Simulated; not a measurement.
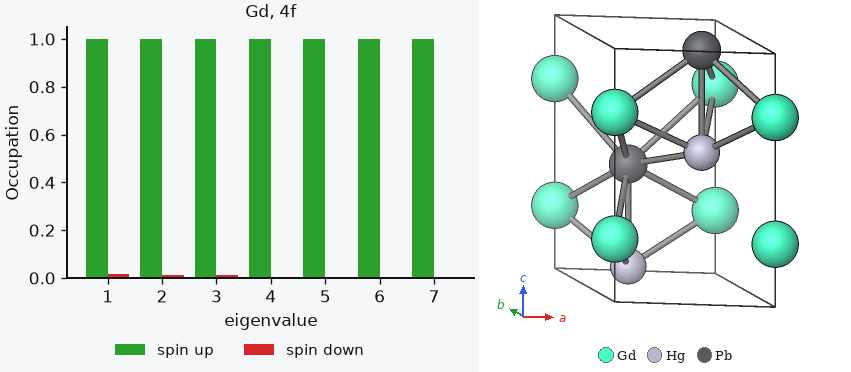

Eigenvalues of the local occupation matrix of the f shell (Löwdin-orthogonalised atomic projectors). The structure is drawn too. System: GdHgPb, space group P6_3mc, 6 atoms in the cell. Method: DFT r2SCAN, scalar-relativistic, plane waves, PAW, spin-polarised, 6×6×2 k mesh, Gaussian smearing of 0.1 eV.

Counting eigenvalues over 0.6 as filled, Gd has 7 filled f states (f⁷), 7 up and 0 down; the eigenvalues sum to 7.1.

The run may have settled in a state above the lowest, so this need not be the ground state. The k mesh is coarse for this system. Spin-orbit coupling is left out, which matters for Pb and others. Open shells can settle in several states, and this one need not be the lowest.

Cost: a run of the r2SCAN single point behind this (6 atoms in its input) took 28 s of wall time on 8 threads of Arm Neoverse V1, with a peak memory of 1.4 GiB. The host was shared, so the time is rough. The program was a development build.
